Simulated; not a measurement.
# Relaxation around Tl on the Li site in LiF

Tl on the Li site in LiF, a crystal with space group Fm3̄m: neutral, in a supercell of 54 atoms. The atoms were relaxed with PBEsol.

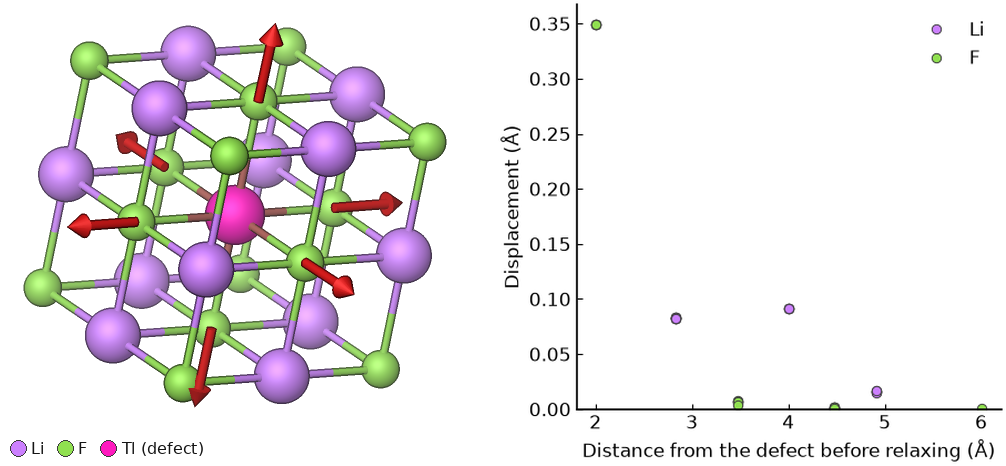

Left: the surroundings of the defect before relaxing, with arrows 4 times as long as the displacements. Right: how far each other atom moves.

The nearest neighbours of the Tl atom are six F. Their distance from it grows from 2.00 to 2.35 Å on average. The largest displacement of another atom is 0.35 Å; beyond 4.2 Å, half the shortest distance between a defect and its periodic image, no atom moves by more than 0.02 Å.

Run time: 30 s on 4 threads of Arm Neoverse V1, shared host (relaxation of atoms, PBEsol, Li26TlF27, 54 atoms, k-mesh 1×1×1, cutoff 420 eV).
